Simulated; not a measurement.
# How many bands does the GW gap of AlAs (F-43m) need?, part 2 of 2

How do accuracy and time trade against each other in G0W0 on AlAs (F-43m)?

G0W0 on PBE, plane waves, PAW; PAW set soft_1. Known limits of the many-body steps: not at the basis limit; no spin-orbit coupling; coarse k mesh.

So far. Step 4 (291 empty bands, screening to 200 eV): Against the run with 6×6×6 mesh, 135 empty bands, screening to 120 eV, PAW set soft_1 files, the gap moves by +0.08 eV. Step 5 (Changing the k mesh: 4×4×4 mesh, 135 empty bands …): Against the run with 6×6×6 mesh, 135 empty bands, screening to 120 eV, PAW set soft_1 files, the gap moves by −0.05 eV, while the start moved by −0.02 eV.

## Step 6: Changing the frequency model: 6×6×6 mesh, 135 empty bands, screening to 120 eV, plasmon pole, PAW set soft_1 files

A plasmon pole stands in for the full frequency dependence of the screening; this run shows what that costs in accuracy.

Contents of input.yaml:

```yaml
crystal:
  lattice:
    - [0.0, 2.8304, 2.8304]
    - [2.8304, 0.0, 2.8304]
    - [2.8304, 2.8304, 0.0]
  atoms:
    - { symbol: Al, position: [0.0, 0.0, 0.0] }
    - { symbol: As, position: [0.25, 0.25, 0.25] }
kpoints:
  mp_grid: { grid: [6, 6, 6] }
hamiltonian:
  xc: pbe
  pseudopotentials: { kind: paw, paw: { folder: soft_1 } }
scf:
  occupations: { method: fixed }
gw:
  n_empty_bands: 135
  ecut_chi: 120
  qp_bands: [v2, c2]
  qp_kpoints: band_edges
  screening: { model: godby_needs }
```

Run with:

```sh
$ dft run input.yaml --threads 3 --pin off --max-ram 92160MiB --backend cuda --events-out ev --progress --plain --runs-dir out --devices 1 --max-vram 13GiB
```

Numbers of over 12 decimals in the logs are rounded to 6 here.

Output:

```text
GPUs: using 1 of 1 available (devices: 1).
[...]
GPU FFT provider: cuFFT
GPU libraries: cuBLAS 13.8.2, cuFFT 12.4.0, cuSOLVER 12.3.4
Crystal: 2 atoms, lattice volume = 45.350 Å³
Basis set: ecut = 420 eV, 893 PW (Γ)
Bands: 13, of which v1, the nominal top of the filled ones, is band 9 counted from 1 (8 counted from 0)
Symmetry: 24 space group operations
[...]
k-points: 16 of 216 (time reversal used)
[...]
1    11     10.8499    -6.6583    -4.4466   -11.3340  0.7791    11.0795    11.0790  root
[...]
12     8      3.9487   -15.3626     1.9973   -12.6169  0.7672     3.1952     3.2003  root
    12     9      3.9487   -15.3626     1.9973   -12.6169  0.7672     3.1952     3.2003  root
    12    10      7.5569    -5.5225    -3.6276    -9.1299  0.7990     7.5367     7.5367  root
    12    11      8.4168    -6.5275    -3.7062   -10.3137  0.7961     8.4968     8.4968  root
[key lines of the parts left out:]
SCF converged after 7 iterations
Free energy (F): -5394.599630 eV
Fermi energy:    6.114961 eV
```

Run time: 14 s. Hardware: 1 × NVIDIA H100 80GB HBM3 (shared by 6 runs) with 3 threads of AMD EPYC 7R13 (Zen 3), shared host; peak memory 1.3 GiB.

This step gave:

| Item | Value |
| --- | --- |
| bands summed | 144 |
| plasmon-pole fit frequency | 23.39 eV |
| RPA ε∞ on this mesh (eigenvalues) | 10.13, 10.13, 10.13 |
| plane waves in the screening matrix | 137 |
| G0W0 gap on the mesh | 2.029 eV |
| k of the valence top | 0, 0, 0 |
| k of the conduction bottom | 0, -0.5, -0.5 |
| starting gap on the mesh | 1.442 eV |
| least direct G0W0 gap on the computed points | 3.047 eV |

Against the run with 6×6×6 mesh, 135 empty bands, screening to 120 eV, PAW set soft_1 files, the gap moves by −0.05 eV.

## Step 7: Changing the files: 6×6×6 mesh, 135 empty bands, screening to 120 eV, hard PAW files

Other atomic data (hard PAW) test the pseudisation: the cutoff goes from 420 to 900 eV and the valence electrons from 18 to 26, which opens shells that were frozen.

This step: G0W0 on PBE, plane waves, PAW.

input.yaml, the sections that differ from step 6:

```yaml
hamiltonian:
  xc: pbe
  pseudopotentials: { kind: paw, source: dft }
gw:
  n_empty_bands: 135
  ecut_chi: 120
  qp_bands: [v2, c2]
  qp_kpoints: band_edges
  screening: { model: contour_deformation }
# crystal, kpoints, scf: as in step 6
```

Output:

```text
GPUs: using 1 of 1 available (devices: 1).
[...]
GPU FFT provider: cuFFT
GPU libraries: cuBLAS 13.8.2, cuFFT 12.4.0, cuSOLVER 12.3.4
Crystal: 2 atoms, lattice volume = 45.350 Å³
Basis set: ecut = 900 eV, 2733 PW (Γ)
Bands: 17, of which v1, the nominal top of the filled ones, is band 13 counted from 1 (12 counted from 0)
Symmetry: 24 space group operations
[...]
k-points: 16 of 216 (time reversal used)
[...]
1    15     11.8182    -6.6708    -4.4959   -11.3519  0.7596    12.0039    12.0033  root
[...]
12    12      4.9163   -15.3786     2.0030   -12.6350  0.7469     4.1653     4.1757  root
    12    13      4.9163   -15.3786     2.0030   -12.6350  0.7469     4.1653     4.1757  root
    12    14      8.5262    -5.5285    -3.6296    -9.1426  0.7905     8.5108     8.5108  root
    12    15      9.3861    -6.5086    -3.7406   -10.3078  0.7871     9.4447     9.4447  root
[key lines of the parts left out:]
SCF converged after 7 iterations
Free energy (F): -7288.219298 eV
Fermi energy:    7.086507 eV
```

It took 27 s on 1 × NVIDIA H100 80GB HBM3 (shared by 6 runs) with 3 threads; peak memory 1.2 GiB.

This step gave:

```
bands summed                                 : 148
RPA ε∞ on this mesh (eigenvalues)            : 10.18, 10.18, 10.18
plane waves in the screening matrix          : 137
G0W0 gap on the mesh                         : 2.068 eV
k of the valence top                         : 0, 0, 0
k of the conduction bottom                   : 0, -0.5, -0.5
starting gap on the mesh                     : 1.440 eV
least direct G0W0 gap on the computed points : 3.008 eV
```

Against the run with 6×6×6 mesh, 135 empty bands, screening to 120 eV, PAW set soft_1 files, the gap moves by −0.010 eV.

## Step 8: The runs together

Times are wall times on 1 × NVIDIA H100 80GB HBM3 (shared by 6 runs) with 3 threads of AMD EPYC 7R13 (Zen 3), shared host, good to a factor of about two.

| mesh | files | frequency | bands summed | cutoff (eV) | start (eV) | G0W0 (eV) | time | host memory (GiB) |
| --- | --- | --- | --- | --- | --- | --- | --- | --- |
| 6×6×6 | PAW set soft_1 | contour deformation | 56 | 60 | 1.442 | 1.849 | 20 s | 0.99 |
| 6×6×6 | PAW set soft_1 | contour deformation | 144 | 120 | 1.442 | 2.078 | 27 s | 1.1 |
| 6×6×6 | PAW set soft_1 | contour deformation | 300 | 200 | 1.442 | 2.162 | 33 s | 1.4 |
| 4×4×4 | PAW set soft_1 | contour deformation | 144 | 120 | 1.421 | 2.027 | 11 s | 1.0 |
| 6×6×6 | PAW set soft_1 | plasmon pole | 144 | 120 | 1.442 | 2.029 | 14 s | 1.3 |
| 6×6×6 | hard PAW | contour deformation | 148 | 120 | 1.440 | 2.068 | 27 s | 1.2 |

How the two edges are built up, in eV (the quasiparticle level is the starting level plus Σx plus Σc less Vxc):

| run | edge | start | Σx | Σc | Vxc | Z | QP |
| --- | --- | --- | --- | --- | --- | --- | --- |
| 56 bands | valence top | 6.12 | -15.76 | 1.56 | -13.94 | 0.77 | 5.85 |
| 56 bands | conduction bottom | 7.56 | -5.52 | -3.46 | -9.13 | 0.79 | 7.70 |
| 144 bands | valence top | 6.12 | -15.76 | 1.19 | -13.94 | 0.77 | 5.48 |
| 144 bands | conduction bottom | 7.56 | -5.52 | -3.61 | -9.13 | 0.79 | 7.56 |
| 300 bands | valence top | 6.12 | -15.76 | 1.05 | -13.94 | 0.77 | 5.35 |
| 300 bands | conduction bottom | 7.56 | -5.52 | -3.66 | -9.13 | 0.79 | 7.51 |

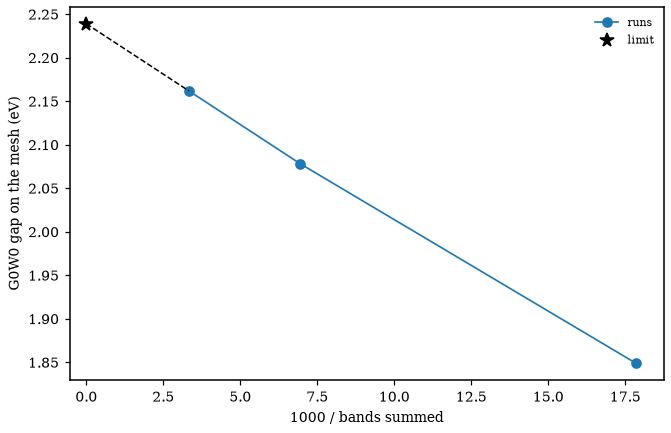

The gap against one over the number of bands; the dashed line carries the two highest rungs to the limit.

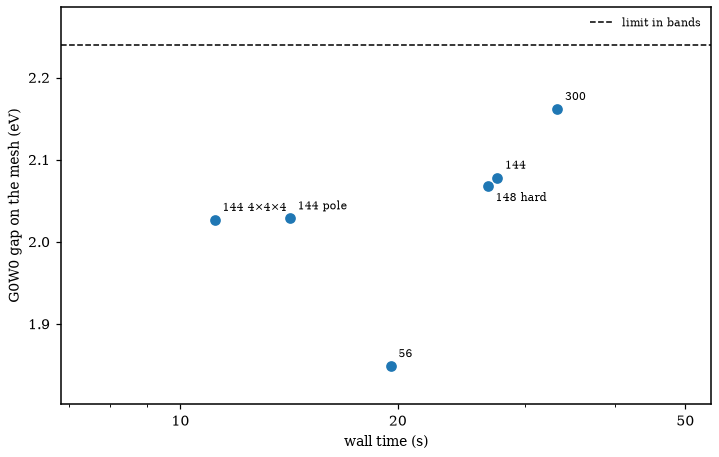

Result against wall time.

## Step 9: What came out

| Item | Value |
| --- | --- |
| 56 bands, 60 eV | 1.849 eV |
| 144 bands, 120 eV | 2.078 eV |
| 300 bands, 200 eV | 2.162 eV |
| estimated limit in bands and cutoff | 2.24 eV |
| mesh and start | 6×6×6, PBE |

What this shows: A line in one over the bands through the two highest rungs gives 2.24 eV, +0.08 eV from the top rung; the pair below gives 2.22 eV, in fair agreement. The rungs stand 0.39 eV (56 bands), 0.16 eV (144 bands) and 0.08 eV (300 bands) from it. From 56 to 300 bands the gap moves by +0.31 eV. Σc changes by −0.51 eV at the valence top and −0.19 eV at the conduction bottom, so the valence edge carries most of the change. On the 4×4×4 mesh in place of 6×6×6 the gap differs by −0.05 eV, of which −0.02 eV is already in the start. The plasmon-pole model gives −0.05 eV against contour deformation, 8 % of the correction (the least direct gap moves by −0.01 eV). Hard PAW files move the gap by −0.01 eV at equal bands and cutoff, −0.002 eV of it in the start. The cheapest rung within 0.1 eV of this estimate is that with 300 bands (33 s). The many-body steps are scalar-relativistic: spin-orbit coupling is not in them.

[Paths, hosts, dates, memory and timing lines, banners, echoed tables and standing remarks are left out of the program output.]

[Logs are printed without paths, hosts, clocks, repeated set-up lines and the standing remarks that a program may print on its own settings, such as how far it seeks lower states.]

[Runs of the session that timed out or met a known fault of the program may be left out.]

[Cells called generated may have been cut or substituted from an entry of the Crystallography Open Database or the Materials Project.]

[Hosts, paths, dates, database ids (printed as entryN), source tags and the programs' standing remarks are cut or masked in the printed files.]
